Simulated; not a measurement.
# C3H4Cl2Si: molecular dynamics (part 1 of 2)

- system: C3H4Cl2Si, SMILES C#C[Si](C)(Cl)Cl
- method: RKS BLYP-d3bjatm/6-31G*

The geometry comes from this level: PBE0-D4/def2-TZVP. Figures and captions count atoms from 1; the log counts them from 0 in places.

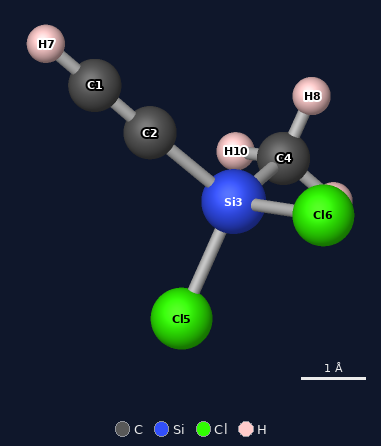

*The structure as given in the input (ball-and-stick view, seen at a tilt; atoms are numbered from 1 in the order of the input).*

Bond lengths as drawn: Cl–Si 2.05 Å, C–C 1.21 Å, C–H 1.07 to 1.09 Å and C–Si 1.81 to 1.84 Å.

Input
```yaml
crystal:
  periodic: [false, false, false]
  atoms:
    - {symbol: C, position_ang: [-0.727473, -2.484416, -0.489767]}
    - {symbol: C, position_ang: [-0.130522, -1.444973, -0.363162]}
    - {symbol: Si, position_ang: [0.720237, 0.142161, -0.153288]}
    - {symbol: C, position_ang: [-0.398743, 1.445425, 0.516148]}
    - {symbol: Cl, position_ang: [1.453793, 0.715255, -1.974371]}
    - {symbol: Cl, position_ang: [2.298754, -0.146043, 1.114821]}
    - {symbol: H, position_ang: [-1.250727, -3.406450, -0.604187]}
    - {symbol: H, position_ang: [-0.785898, 1.139964, 1.490597]}
    - {symbol: H, position_ang: [0.142273, 2.386650, 0.630469]}
    - {symbol: H, position_ang: [-1.238694, 1.601229, -0.164259]}
basis:
  gaussian: {orbitals: "6-31G*"}
hamiltonian: {xc: {name: BLYP}, dispersion: d3bjatm}
md: {timestep: 0.5 fs, n_steps: 50, ensemble: nvt_nose_hoover, temperature: 300, initial_velocities: maxwell_boltzmann, seed: 854}
```

Launched with:
```bash
dft run in.yaml --threads 4 --pin off --events-out ev --progress --plain --max-ram 10444MiB
```

What the program printed
```
Functional definition: BLYP
  name "BLYP"
  cite "Becke, Phys. Rev. A 38, 3098 (1988) doi:10.1103/PhysRevA.38.3098"
  cite "Lee, Yang & Parr, Phys. Rev. B 37, 785 (1988) doi:10.1103/PhysRevB.37.785"
  parameter beta = 0.0042
  parameter a = 0.04918
  parameter b = 0.132
  parameter c = 0.2533
  parameter d = 0.349
  exchange = b88_x(beta = beta)
  correlation = lyp_c(a = a, b = b, c = c, d = d)
1321 factors; their error is unknown
mean field evaluation 1: about -36086.4972 eV, gradient 6.6e1 eV
mean field evaluation 2: about -36075.2716 eV, gradient 8.8e1 eV
mean field evaluation 4: about -36096.9258 eV, gradient 1.3e1 eV
mean field evaluation 8: about -36097.3089 eV, gradient 1.7e-1 eV
mean field evaluation 16: about -36097.2295 eV, gradient 1.5e-4 eV
mean field -36097.22954212 eV, -1326.5487180920 hartree, gradient 4.8e-5 eV, S^2 0.000000; 0 other end points of the search recorded, 0 dependent functions left out
the calculation of the forces begins
reference -36097.22988355 eV, -1326.5487306392 hartree; 35, 35 occupied and 75, 75 virtual orbitals, 1321 factors
md step     0: t =     0.00 fs  T =   300.0 K  F+E_penalty+E_count = -36097.90964718 eV  E_kin = 0.310224 eV  conserved = -36097.59942318 eV  (28 SCF iters)
these checks for a lower state are left out or cut short: starts, cluster_reference, orbital_swaps, neighbouring_geometries, increment
1321 factors; their error is unknown
mean field -36097.22124291 eV, -1326.5484131015 hartree, gradient 2.1e-5 eV, S^2 0.000000; 0 other end points of the search recorded, 0 dependent functions left out
the calculation of the forces begins
reference -36097.22158448 eV, -1326.5484256542 hartree; 35, 35 occupied and 75, 75 virtual orbitals, 1321 factors
md step     1: t =     0.50 fs  T =   292.2 K  F+E_penalty+E_count = -36097.90137967 eV  E_kin = 0.302164 eV  conserved = -36097.59921572 eV  (31 SCF iters)
[... from here on the SCF iterations and repeated set-up lines of each step are left out, up to the last step ...]
md step     2: t =     1.00 fs  T =   276.9 K  F+E_penalty+E_count = -36097.88522814 eV  E_kin = 0.286371 eV  conserved = -36097.59885809 eV  (31 SCF iters)
md step     3: t =     1.50 fs  T =   259.4 K  F+E_penalty+E_count = -36097.86674660 eV  E_kin = 0.268258 eV  conserved = -36097.59849097 eV  (31 SCF iters)
md step     4: t =     2.00 fs  T =   245.0 K  F+E_penalty+E_count = -36097.85162819 eV  E_kin = 0.253370 eV  conserved = -36097.59826372 eV  (31 SCF iters)
md step     5: t =     2.50 fs  T =   237.1 K  F+E_penalty+E_count = -36097.84342209 eV  E_kin = 0.245171 eV  conserved = -36097.59826141 eV  (31 SCF iters)
md step     6: t =     3.00 fs  T =   235.7 K  F+E_penalty+E_count = -36097.84222761 eV  E_kin = 0.243783 eV  conserved = -36097.59846263 eV  (31 SCF iters)
md step     7: t =     3.50 fs  T =   238.1 K  F+E_penalty+E_count = -36097.84498881 eV  E_kin = 0.246258 eV  conserved = -36097.59875912 eV  (31 SCF iters)
md step     8: t =     4.00 fs  T =   240.0 K  F+E_penalty+E_count = -36097.84711751 eV  E_kin = 0.248142 eV  conserved = -36097.59901728 eV  (31 SCF iters)
md step     9: t =     4.50 fs  T =   237.4 K  F+E_penalty+E_count = -36097.84453810 eV  E_kin = 0.245455 eV  conserved = -36097.59913991 eV  (31 SCF iters)
md step    10: t =     5.00 fs  T =   228.4 K  F+E_penalty+E_count = -36097.83524354 eV  E_kin = 0.236230 eV  conserved = -36097.59908838 eV  (31 SCF iters)
md step    11: t =     5.50 fs  T =   213.9 K  F+E_penalty+E_count = -36097.81994020 eV  E_kin = 0.221152 eV  conserved = -36097.59888224 eV  (31 SCF iters)
md step    12: t =     6.00 fs  T =   196.6 K  F+E_penalty+E_count = -36097.80178910 eV  E_kin = 0.203323 eV  conserved = -36097.59858154 eV  (31 SCF iters)
md step    13: t =     6.50 fs  T =   181.2 K  F+E_penalty+E_count = -36097.78547912 eV  E_kin = 0.187348 eV  conserved = -36097.59826924 eV  (31 SCF iters)
md step    14: t =     7.00 fs  T =   172.2 K  F+E_penalty+E_count = -36097.77590391 eV  E_kin = 0.178032 eV  conserved = -36097.59803489 eV  (31 SCF iters)
md step    15: t =     7.50 fs  T =   173.1 K  F+E_penalty+E_count = -36097.77674292 eV  E_kin = 0.178984 eV  conserved = -36097.59794986 eV  (31 SCF iters)
md step    16: t =     8.00 fs  T =   185.2 K  F+E_penalty+E_count = -36097.78932833 eV  E_kin = 0.191508 eV  conserved = -36097.59804501 eV  (31 SCF iters)
md step    17: t =     8.50 fs  T =   207.1 K  F+E_penalty+E_count = -36097.81215617 eV  E_kin = 0.214122 eV  conserved = -36097.59829916 eV  (31 SCF iters)
md step    18: t =     9.00 fs  T =   234.9 K  F+E_penalty+E_count = -36097.84121265 eV  E_kin = 0.242878 eV  conserved = -36097.59864789 eV  (29 SCF iters)
md step    19: t =     9.50 fs  T =   263.4 K  F+E_penalty+E_count = -36097.87098666 eV  E_kin = 0.272352 eV  conserved = -36097.59900554 eV  (31 SCF iters)
md step    20: t =    10.00 fs  T =   287.2 K  F+E_penalty+E_count = -36097.89583229 eV  E_kin = 0.296983 eV  conserved = -36097.59928652 eV  (31 SCF iters)
md step    21: t =    10.50 fs  T =   302.1 K  F+E_penalty+E_count = -36097.91133254 eV  E_kin = 0.312417 eV  conserved = -36097.59942343 eV  (31 SCF iters)
md step    22: t =    11.00 fs  T =   306.2 K  F+E_penalty+E_count = -36097.91538565 eV  E_kin = 0.316590 eV  conserved = -36097.59937633 eV  (31 SCF iters)
md step    23: t =    11.50 fs  T =   300.1 K  F+E_penalty+E_count = -36097.90879709 eV  E_kin = 0.310297 eV  conserved = -36097.59915366 eV  (31 SCF iters)
md step    24: t =    12.00 fs  T =   287.2 K  F+E_penalty+E_count = -36097.89510215 eV  E_kin = 0.297002 eV  conserved = -36097.59882461 eV  (31 SCF iters)
md step    25: t =    12.50 fs  T =   272.4 K  F+E_penalty+E_count = -36097.87943852 eV  E_kin = 0.281718 eV  conserved = -36097.59851305 eV  (31 SCF iters)
md step    26: t =    13.00 fs  T =   260.3 K  F+E_penalty+E_count = -36097.86662498 eV  E_kin = 0.269133 eV  conserved = -36097.59835032 eV  (31 SCF iters)
md step    27: t =    13.50 fs  T =   253.1 K  F+E_penalty+E_count = -36097.85916960 eV  E_kin = 0.261687 eV  conserved = -36097.59840598 eV  (31 SCF iters)
md step    28: t =    14.00 fs  T =   250.1 K  F+E_penalty+E_count = -36097.85623894 eV  E_kin = 0.258587 eV  conserved = -36097.59864181 eV  (31 SCF iters)
md step    29: t =    14.50 fs  T =   247.9 K  F+E_penalty+E_count = -36097.85425097 eV  E_kin = 0.256380 eV  conserved = -36097.59892813 eV  (31 SCF iters)
md step    30: t =    15.00 fs  T =   242.6 K  F+E_penalty+E_count = -36097.84883344 eV  E_kin = 0.250845 eV  conserved = -36097.59911517 eV  (31 SCF iters)
md step    31: t =    15.50 fs  T =   231.3 K  F+E_penalty+E_count = -36097.83710198 eV  E_kin = 0.239187 eV  conserved = -36097.59910968 eV  (31 SCF iters)
md step    32: t =    16.00 fs  T =   214.2 K  F+E_penalty+E_count = -36097.81911696 eV  E_kin = 0.221470 eV  conserved = -36097.59890959 eV  (31 SCF iters)
md step    33: t =    16.50 fs  T =   194.0 K  F+E_penalty+E_count = -36097.79792730 eV  E_kin = 0.200655 eV  conserved = -36097.59859974 eV  (31 SCF iters)
md step    34: t =    17.00 fs  T =   175.4 K  F+E_penalty+E_count = -36097.77830091 eV  E_kin = 0.181388 eV  conserved = -36097.59830284 eV  (31 SCF iters)
md step    35: t =    17.50 fs  T =   162.6 K  F+E_penalty+E_count = -36097.76484124 eV  E_kin = 0.168169 eV  conserved = -36097.59812293 eV  (31 SCF iters)
md step    36: t =    18.00 fs  T =   158.4 K  F+E_penalty+E_count = -36097.76037826 eV  E_kin = 0.163789 eV  conserved = -36097.59810123 eV  (30 SCF iters)
md step    37: t =    18.50 fs  T =   163.1 K  F+E_penalty+E_count = -36097.76529489 eV  E_kin = 0.168659 eV  conserved = -36097.59821337 eV  (30 SCF iters)
md step    38: t =    19.00 fs  T =   175.1 K  F+E_penalty+E_count = -36097.77785989 eV  E_kin = 0.181111 eV  conserved = -36097.59839873 eV  (31 SCF iters)
md step    39: t =    19.50 fs  T =   191.7 K  F+E_penalty+E_count = -36097.79512471 eV  E_kin = 0.198256 eV  conserved = -36097.59860190 eV  (31 SCF iters)
md step    40: t =    20.00 fs  T =   209.7 K  F+E_penalty+E_count = -36097.81380004 eV  E_kin = 0.216837 eV  conserved = -36097.59879035 eV  (31 SCF iters)
md step    41: t =    20.50 fs  T =   226.1 K  F+E_penalty+E_count = -36097.83081151 eV  E_kin = 0.233795 eV  conserved = -36097.59895028 eV  (31 SCF iters)
md step    42: t =    21.00 fs  T =   238.4 K  F+E_penalty+E_count = -36097.84358174 eV  E_kin = 0.246564 eV  conserved = -36097.59906767 eV  (31 SCF iters)
md step    43: t =    21.50 fs  T =   245.0 K  F+E_penalty+E_count = -36097.85027781 eV  E_kin = 0.253332 eV  conserved = -36097.59911996 eV  (31 SCF iters)
md step    44: t =    22.00 fs  T =   245.0 K  F+E_penalty+E_count = -36097.85016643 eV  E_kin = 0.253390 eV  conserved = -36097.59907894 eV  (31 SCF iters)
md step    45: t =    22.50 fs  T =   239.3 K  F+E_penalty+E_count = -36097.84399809 eV  E_kin = 0.247493 eV  conserved = -36097.59893606 eV  (31 SCF iters)
md step    46: t =    23.00 fs  T =   230.1 K  F+E_penalty+E_count = -36097.83408095 eV  E_kin = 0.237914 eV  conserved = -36097.59872592 eV  (31 SCF iters)
md step    47: t =    23.50 fs  T =   220.3 K  F+E_penalty+E_count = -36097.82369642 eV  E_kin = 0.227848 eV  conserved = -36097.59853228 eV  (31 SCF iters)
md step    48: t =    24.00 fs  T =   212.9 K  F+E_penalty+E_count = -36097.81581823 eV  E_kin = 0.220175 eV  conserved = -36097.59845089 eV  (31 SCF iters)
md step    49: t =    24.50 fs  T =   209.0 K  F+E_penalty+E_count = -36097.81168240 eV  E_kin = 0.216084 eV  conserved = -36097.59852997 eV  (31 SCF iters)
these checks for a lower state are left out or cut short: starts, cluster_reference, orbital_swaps, neighbouring_geometries, increment
1321 factors; their error is unknown
mean field -36097.15605992 eV, -1326.5460176710 hartree, gradient 2.4e-5 eV, S^2 0.000000; 0 other end points of the search recorded, 0 dependent functions left out
the calculation of the forces begins
reference -36097.15640602 eV, -1326.5460303897 hartree; 35, 35 occupied and 75, 75 virtual orbitals, 1321 factors
1321 factors; their error is unknown
mean field evaluation 416: about -36097.2349 eV, gradient 2.1e-1 eV
mean field -36097.15605992 eV, -1326.5460176710 hartree, gradient 2.4e-5 eV, S^2 0.000000; 1 other end points of the search recorded, 0 dependent functions left out
the calculation of the forces begins
reference -36097.15640602 eV, -1326.5460303897 hartree; 35, 35 occupied and 75, 75 virtual orbitals, 1321 factors
md step    50: t =    25.00 fs  T =   207.4 K  F+E_penalty+E_count = -36097.81009632 eV  E_kin = 0.214425 eV  conserved = -36097.59872854 eV  (30 SCF iters)
```

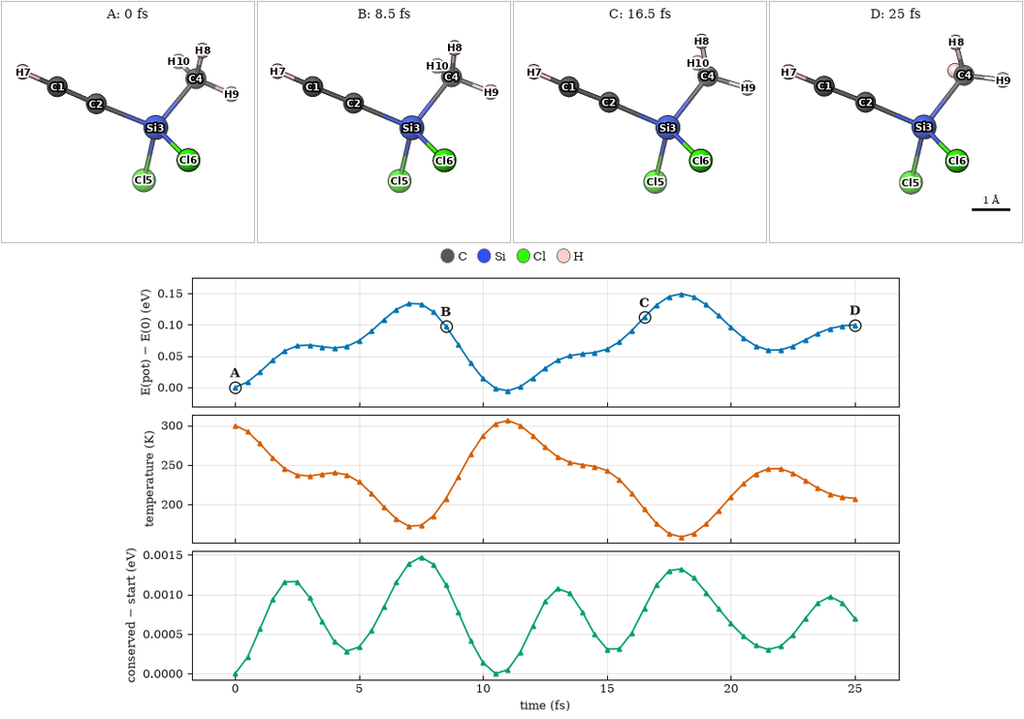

*Frames of the molecular dynamics (ball-and-stick, seen at a tilt) above the curves, on which the letters mark them.*

The trajectory kept here has 51 frames over 25 fs. The temperature starts at 300 K, ranges from 158 to 306 K and averages 218 K over the second half. The potential energy ends 0.100 eV above its first value. The conserved quantity stays within 0.0015 eV. After an unweighted best fit of the last frame on the first, the root-mean-square displacement is 0.26 Å, and H9 has moved furthest (0.47 Å).

```
Total energy: -36097.81044241 eV, -1326.5700657838 hartree
Atom 0 at    -0.744667    -2.514347    -0.477498 Å, force     0.693868     1.324510     0.231388 eV/Å
Atom 1 at    -0.146058    -1.442689    -0.288242 Å, force    -0.733839    -1.363107    -0.552156 eV/Å
Atom 2 at     0.704467     0.158730    -0.153891 Å, force     0.472236     0.183909     0.240292 eV/Å
Atom 3 at    -0.489229     1.464925     0.543451 Å, force     0.072634    -0.686157    -1.137056 eV/Å
Atom 4 at     1.468648     0.739116    -2.072025 Å, force    -0.310148    -0.214793     0.782835 eV/Å
Atom 5 at     2.348958    -0.178735     1.172641 Å, force    -0.475405     0.225029    -0.452245 eV/Å
Atom 6 at    -1.272862    -3.440126    -0.637204 Å, force     0.073832     0.085572     0.062597 eV/Å
Atom 7 at    -1.168050     0.960951     1.220877 Å, force    -0.608148    -0.439977     0.120123 eV/Å
Atom 8 at    -0.044046     2.229602     1.136498 Å, force     0.871086     0.976663     0.379137 eV/Å
Atom 9 at    -1.028551     1.916964    -0.314098 Å, force    -0.056114    -0.091649     0.325086 eV/Å
Dipole moment:    -0.623807    -0.072238     0.118839 e Å
```

Trajectory as extended XYZ (Å, eV, eV/Å), 20 of the 51 frames kept, from step=0 to step=50
```
10
Properties=species:S:1:pos:R:3:forces:R:3 step=0 time_fs=0.0 energy=-36097.90965 temperature=300.0
C    -0.7275   -2.4844   -0.4898   -0.8222  -1.4110  -0.1693
C    -0.1305   -1.4450   -0.3632    0.8371   1.4852   0.1855
Si    0.7202    0.1422   -0.1533   -0.4888  -0.4172   0.0174
C    -0.3987    1.4454    0.5161   -0.0653   0.1224   0.0520
Cl    1.4538    0.7153   -1.9744    0.2901   0.2725  -0.7745
Cl    2.2988   -0.1460    1.1148    0.6561  -0.1006   0.5636
H    -1.2507   -3.4064   -0.6042   -0.1390  -0.2624  -0.0347
H    -0.7859    1.1400    1.4906   -0.1306  -0.0643   0.2953
H     0.1423    2.3866    0.6305    0.1249   0.3055   0.0510
H    -1.2387    1.6012   -0.1643   -0.2623   0.0699  -0.1863
10
Properties=species:S:1:pos:R:3:forces:R:3 step=3 time_fs=1.5 energy=-36097.86675 temperature=259.4
C    -0.7246   -2.4847   -0.4867   -1.2827  -2.1128  -0.3178
C    -0.1319   -1.4426   -0.3568    0.8351   1.4240   0.1595
Si    0.7217    0.1433   -0.1545   -0.5359  -0.3218   0.0807
C    -0.4109    1.4467    0.5181    0.0021  -0.5667  -0.6639
Cl    1.4542    0.7162   -1.9790    0.2716   0.2517  -0.7192
Cl    2.3005   -0.1482    1.1173    0.6189  -0.0799   0.5283
H    -1.2759   -3.4148   -0.6264    0.3299   0.4863   0.1026
H    -0.7670    1.1323    1.4840   -0.6275  -0.3074   0.6353
H     0.1355    2.3468    0.6769    0.6381   1.1962   0.0407
H    -1.2141    1.6261   -0.2081   -0.2495   0.0304   0.1537
10
Properties=species:S:1:pos:R:3:forces:R:3 step=5 time_fs=2.5 energy=-36097.84342 temperature=237.1
C    -0.7240   -2.4869   -0.4850   -1.2194  -1.9182  -0.3396
C    -0.1320   -1.4395   -0.3523    0.5987   0.9688   0.0890
Si    0.7225    0.1440   -0.1552   -0.5342  -0.2274   0.1244
C    -0.4189    1.4471    0.5188    0.1276  -0.6116  -0.8318
Cl    1.4545    0.7169   -1.9823    0.2567   0.2361  -0.6757
Cl    2.3019   -0.1497    1.1191    0.5879  -0.0648   0.4993
H    -1.2893   -3.4155   -0.6402    0.4876   0.7014   0.1663
H    -0.7613    1.1239    1.4867   -0.8073  -0.3568   0.5606
H     0.1378    2.3332    0.7084    0.6792   1.2773  -0.0146
H    -1.2007    1.6431   -0.2359   -0.1769  -0.0048   0.4221
```

Time and hardware: a run of the calculation behind this (10 atoms in its input) needed 56 s on 4 threads of Arm Neoverse V2. The host was shared with other jobs. The program was a development build.
